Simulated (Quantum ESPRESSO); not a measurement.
# MnSe: cost and accuracy of the k mesh, part 2 of 2

Wanted: the cheapest choice of the k mesh that holds the magnetic results of MnSe.

Quantum ESPRESSO 7.5; PBE; plane waves with GBRV 1.5 PBE potentials, no spin-orbit coupling (settings of the first rung).

So far, absolute magnetization (μB): step 4 (rung 2, start ferro +) 4.85; step 6 (k-mesh 6×6×6) 4.84.

The database entry behind the starting cell is an old determination (1938), so it need not match the best structure at ambient conditions.

### Step 7. Rung 4, start antiferro q=(0,0,1/2) +-

File pw.in:

```
&CONTROL
  calculation = 'scf'
  prefix = 'pwscf'
  outdir = './tmp'
  pseudo_dir = './pseudo'
  disk_io = 'nowf'
  tprnfor = .true.
  tstress = .true.
/
&SYSTEM
  ibrav = 0
  nat = 4
  ntyp = 3
  ecutwfc = 40
  ecutrho = 280
  nbnd = 30
  occupations = 'smearing'
  smearing = 'fd'
  degauss = 0.00734986
  nspin = 2
  starting_magnetization(1) = 0.3
  starting_magnetization(2) = -0.3
  starting_magnetization(3) = 0
/
&ELECTRONS
  conv_thr = 8d-09
  electron_maxstep = 150
  mixing_beta = 0.3
/
ATOMIC_SPECIES
Mn1    54.9380 mn_pbe_v1.5.uspp.F.UPF
Mn2    54.9380 mn_pbe_v1.5.uspp.F.UPF
Se     78.9710 se_pbe_v1.uspp.F.UPF
CELL_PARAMETERS angstrom
   0.0000000000    2.9100000000    2.9100000000
   2.9100000000    0.0000000000    2.9100000000
   5.8200000000    5.8200000000    0.0000000000
ATOMIC_POSITIONS crystal
Mn1     0.0000000000    0.0000000000    0.0000000000
Mn2     0.0000000000    0.0000000000    0.5000000000
Se      0.2500000000    0.2500000000    0.1250000000
Se      0.2500000000    0.2500000000    0.6250000000
K_POINTS automatic
6 6 3 0 0 0
```

Command:

```bash
$ OMP_NUM_THREADS=1 mpirun -n 2 pw.x -nk 2 -in pw.in > pw.out
```

The log of the run:

```text
     [... lines left out ...]
Program PWSCF v.7.5 starts
     [... lines left out ...]
     number of atoms/cell      =            4
     [... lines left out ...]
     number of electrons       =        42.00
     number of Kohn-Sham states=           30
     kinetic-energy cutoff     =      40.0000  Ry
     charge density cutoff     =     280.0000  Ry
     scf convergence threshold =      8.0E-09
     [... lines left out ...]
      6 Sym. Ops. (no inversion) found
     [... lines left out ...]
     number of k points=    16  Fermi-Dirac smearing, width (Ry)=  0.0073
     [... lines left out ...]
     iteration # 12     ecut=    40.00 Ry     beta= 0.30
     [... lines left out ...]
     Magnetic moment per site  (integrated on atomic sphere of radius R)
     atom   1 (R=0.253)  charge= 13.1210  magn=  4.0810
     atom   2 (R=0.253)  charge= 13.1210  magn= -4.0810
     atom   3 (R=0.253)  charge=  3.8542  magn=  0.0394
     atom   4 (R=0.253)  charge=  3.8542  magn= -0.0394
     [... lines left out ...]
     the Fermi energy is     7.0379 ev
!    total energy              =    -509.75251891 Ry
     estimated scf accuracy    <          7.3E-10 Ry
     smearing contrib. (-TS)   =      -0.00038172 Ry
     [... lines left out ...]
     total magnetization       =    -0.00 Bohr mag/cell
     absolute magnetization    =     9.18 Bohr mag/cell
     convergence has been achieved in  12 iterations
     [... lines left out ...]
     Total force =     0.019894     Total SCF correction =     0.000023
     [... lines left out ...]
          total   stress  (Ry/bohr**3)                   (kbar)     P=        4.05
     [... lines left out ...]
```

Wall time 23 s (2 MPI ranks of AMD EPYC 9B45 (Zen 5), shared host); peak memory 0.33 GiB; 45 s of CPU time.

Numbers from this step:

| Item | Value |
| --- | --- |
| magnetization | 0 μB |
| final state | antiferromagnetic |
| largest moment | 4.081 μB |

### Step 8. Rung 5, start ferro +

File pw.in:

```
&CONTROL
  calculation = 'scf'
  prefix = 'pwscf'
  outdir = './tmp'
  pseudo_dir = './pseudo'
  disk_io = 'nowf'
  tprnfor = .true.
  tstress = .true.
/
&SYSTEM
  ibrav = 0
  nat = 2
  ntyp = 2
  ecutwfc = 40
  ecutrho = 280
  nbnd = 19
  occupations = 'smearing'
  smearing = 'fd'
  degauss = 0.00734986
  nspin = 2
  starting_magnetization(1) = 0.3
  starting_magnetization(2) = 0
/
&ELECTRONS
  conv_thr = 4d-09
  electron_maxstep = 150
  mixing_beta = 0.3
/
ATOMIC_SPECIES
Mn     54.9380 mn_pbe_v1.5.uspp.F.UPF
Se     78.9710 se_pbe_v1.uspp.F.UPF
CELL_PARAMETERS angstrom
   0.0000000000    2.9100000000    2.9100000000
   2.9100000000    0.0000000000    2.9100000000
   2.9100000000    2.9100000000    0.0000000000
ATOMIC_POSITIONS crystal
Mn      0.0000000000    0.0000000000    0.0000000000
Se      0.2500000000    0.2500000000    0.2500000000
K_POINTS automatic
8 8 8 0 0 0
```

The log of the run:

```text
     [... lines left out ...]
Program PWSCF v.7.5 starts
     [... lines left out ...]
     number of atoms/cell      =            2
     [... lines left out ...]
     number of electrons       =        21.00
     number of Kohn-Sham states=           19
     kinetic-energy cutoff     =      40.0000  Ry
     charge density cutoff     =     280.0000  Ry
     scf convergence threshold =      4.0E-09
     [... lines left out ...]
     24 Sym. Ops. (no inversion) found
     [... lines left out ...]
     number of k points=    29  Fermi-Dirac smearing, width (Ry)=  0.0073
     [... lines left out ...]
     iteration # 10     ecut=    40.00 Ry     beta= 0.30
     [... lines left out ...]
     Magnetic moment per site  (integrated on atomic sphere of radius R)
     atom   1 (R=0.253)  charge= 13.1096  magn=  4.1921
     atom   2 (R=0.253)  charge=  3.8622  magn=  0.0805
     [... lines left out ...]
     the Fermi energy is     7.0708 ev
!    total energy              =    -254.86273263 Ry
     estimated scf accuracy    <          1.1E-09 Ry
     smearing contrib. (-TS)   =      -0.00186506 Ry
     [... lines left out ...]
     total magnetization       =     4.87 Bohr mag/cell
     absolute magnetization    =     4.87 Bohr mag/cell
     convergence has been achieved in  10 iterations
     [... lines left out ...]
     Total force =     0.000000     Total SCF correction =     0.000000
     [... lines left out ...]
          total   stress  (Ry/bohr**3)                   (kbar)     P=       24.67
     [... lines left out ...]
```

Elapsed: 9 s, on 2 MPI ranks; peak memory 0.24 GiB; 18 s of CPU time.

Numbers from this step:

| Item | Value |
| --- | --- |
| magnetization | 4.868 μB |
| final state | ferromagnetic |
| largest moment | 4.192 μB |

### Step 9. Rung 5, start antiferro q=(0,0,1/2) +-

File pw.in:

```
&CONTROL
  calculation = 'scf'
  prefix = 'pwscf'
  outdir = './tmp'
  pseudo_dir = './pseudo'
  disk_io = 'nowf'
  tprnfor = .true.
  tstress = .true.
/
&SYSTEM
  ibrav = 0
  nat = 4
  ntyp = 3
  ecutwfc = 40
  ecutrho = 280
  nbnd = 30
  occupations = 'smearing'
  smearing = 'fd'
  degauss = 0.00734986
  nspin = 2
  starting_magnetization(1) = 0.3
  starting_magnetization(2) = -0.3
  starting_magnetization(3) = 0
/
&ELECTRONS
  conv_thr = 8d-09
  electron_maxstep = 150
  mixing_beta = 0.3
/
ATOMIC_SPECIES
Mn1    54.9380 mn_pbe_v1.5.uspp.F.UPF
Mn2    54.9380 mn_pbe_v1.5.uspp.F.UPF
Se     78.9710 se_pbe_v1.uspp.F.UPF
CELL_PARAMETERS angstrom
   0.0000000000    2.9100000000    2.9100000000
   2.9100000000    0.0000000000    2.9100000000
   5.8200000000    5.8200000000    0.0000000000
ATOMIC_POSITIONS crystal
Mn1     0.0000000000    0.0000000000    0.0000000000
Mn2     0.0000000000    0.0000000000    0.5000000000
Se      0.2500000000    0.2500000000    0.1250000000
Se      0.2500000000    0.2500000000    0.6250000000
K_POINTS automatic
8 8 4 0 0 0
```

The log of the run:

```text
     [... lines left out ...]
Program PWSCF v.7.5 starts
     [... lines left out ...]
     number of atoms/cell      =            4
     [... lines left out ...]
     number of electrons       =        42.00
     number of Kohn-Sham states=           30
     kinetic-energy cutoff     =      40.0000  Ry
     charge density cutoff     =     280.0000  Ry
     scf convergence threshold =      8.0E-09
     [... lines left out ...]
      6 Sym. Ops. (no inversion) found
     [... lines left out ...]
     number of k points=    35  Fermi-Dirac smearing, width (Ry)=  0.0073
     [... lines left out ...]
     iteration # 12     ecut=    40.00 Ry     beta= 0.30
     [... lines left out ...]
     Magnetic moment per site  (integrated on atomic sphere of radius R)
     atom   1 (R=0.253)  charge= 13.1209  magn=  4.0818
     atom   2 (R=0.253)  charge= 13.1209  magn= -4.0818
     atom   3 (R=0.253)  charge=  3.8541  magn=  0.0393
     atom   4 (R=0.253)  charge=  3.8541  magn= -0.0393
     [... lines left out ...]
     the Fermi energy is     7.0241 ev
!    total energy              =    -509.75261370 Ry
     estimated scf accuracy    <          9.0E-10 Ry
     smearing contrib. (-TS)   =      -0.00034559 Ry
     [... lines left out ...]
     total magnetization       =    -0.00 Bohr mag/cell
     absolute magnetization    =     9.18 Bohr mag/cell
     convergence has been achieved in  12 iterations
     [... lines left out ...]
     Total force =     0.019796     Total SCF correction =     0.000018
     [... lines left out ...]
          total   stress  (Ry/bohr**3)                   (kbar)     P=        4.03
     [... lines left out ...]
```

The job ended after 39 s (2 MPI ranks; peak memory 0.44 GiB).

Numbers from this step:

```yaml
magnetization: 0 μB
final_state: antiferromagnetic
largest_moment: 4.082 μB
```

### Step 10. An input with a fault

One input was spoiled on purpose, to see how the program answers.

File pw.in:

```
&CONTROL
  calculation = 'scf'
  prefix = 'pwscf'
  outdir = './tmp'
  pseudo_dir = './pseudo'
  disk_io = 'nowf'
  tprnfor = .true.
  tstress = .true.
/
&SYSTEM
  ibrav = 0
  nat = 2
  ntyp = 2
  ecutwfc = 40
  ecutrho = 280
  nbnd = 19
  occupations = 'smearing'
  smearing = 'fd'
  degauss = 0.00734986
  nspin = 2
  starting_magnetization(1) = 0.3
  starting_magnetization(2) = 0
/
&ELECTRONS
  conv_thr = 4d-09
  electron_maxstep = 60
  mixing_beta = 0.3
/
ATOMIC_SPECIES
Mn     54.9380 missing.upf
Se     78.9710 se_pbe_v1.uspp.F.UPF
CELL_PARAMETERS angstrom
   0.0000000000    2.9100000000    2.9100000000
   2.9100000000    0.0000000000    2.9100000000
   2.9100000000    2.9100000000    0.0000000000
ATOMIC_POSITIONS crystal
Mn      0.0000000000    0.0000000000    0.0000000000
Se      0.2500000000    0.2500000000    0.2500000000
K_POINTS automatic
8 8 8 0 0 0
```

The log of the run:

```text
     [... lines left out ...]
Program PWSCF v.7.5 starts
     Error in routine readpp (1):
     file ./pseudo/missing.upf not found
 %%%%%%%%%%%%%%%%%%%%%%%%%%%%%%%%%%%%%%%%%%%%%%%%%%%%%%%%%%%%%%%%%%%%%%%%%%%%%%
     stopping ...
```

The job ended after 0.57 s (2 MPI ranks; peak memory 0.05 GiB).

The input was rejected at the start.

The program's message: “readpp (1): file ./pseudo/missing.upf not found”

The fault put into the input: a potential file that isn't there.

### Step 11. The rungs together

Ladder, by row:

| rung | mesh | state from the first start | state from the second start | second less first (meV a seeded atom) | moment, first (μB) | moment, second (μB) | CPU time (s) |
| --- | --- | --- | --- | --- | --- | --- | --- |
| 1 | 2x2x2 | ferromagnetic | antiferromagnetic | -165.2 | 3.836 | 3.927 | 26.87 |
| 2 | 4x4x4 | ferromagnetic | antiferromagnetic | -193.2 | 4.18 | 4.072 | 40.77 |
| 4 | 6x6x6 | ferromagnetic | antiferromagnetic | -184.5 | 4.18 | 4.081 | 57.93 |
| 5 | 8x8x8 | ferromagnetic | antiferromagnetic | -184.7 | 4.192 | 4.082 | 95.82 |

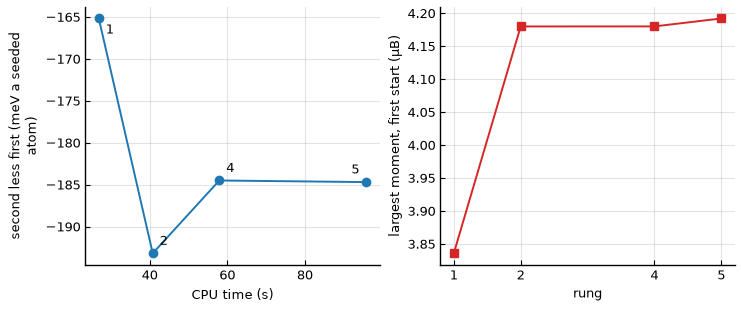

Result against cost, rungs numbered as in the table, and the moment by rung.

### Step 12. What came out

```
range of the largest moment, first start             : 3.84 to 4.19 μB; second start 3.93 to 4.08 μB
range of CPU time                                    : 27 s to 96 s
range of the energy difference                       : -193 to -165 meV a seeded atom
first rung that agrees with the last (margins below) : 2
```

From rung 2 on the states are those of the last rung, the moments stay within 0.05 μB of it and the difference within 9.2 meV; rung 2 took 43 % of its CPU time. Energies are free energies at an electronic temperature of 1160 K, which lowers moments and differences where the moments are itinerant.

[Logs and program files are shortened in this print: banners, set-up blocks, solver, clock and traceback lines can be left out without a mark of their own.]

[Logs are printed without paths, hosts, clocks, repeated set-up lines and the standing remarks that a program may print on its own settings, such as how far it seeks lower states.]

[Hosts, paths, dates, database ids (printed as entryN), source tags and the programs' standing remarks are cut or masked in the printed files.]

[Where a cell is said to come from a database of computed structures, the database is the Materials Project.]
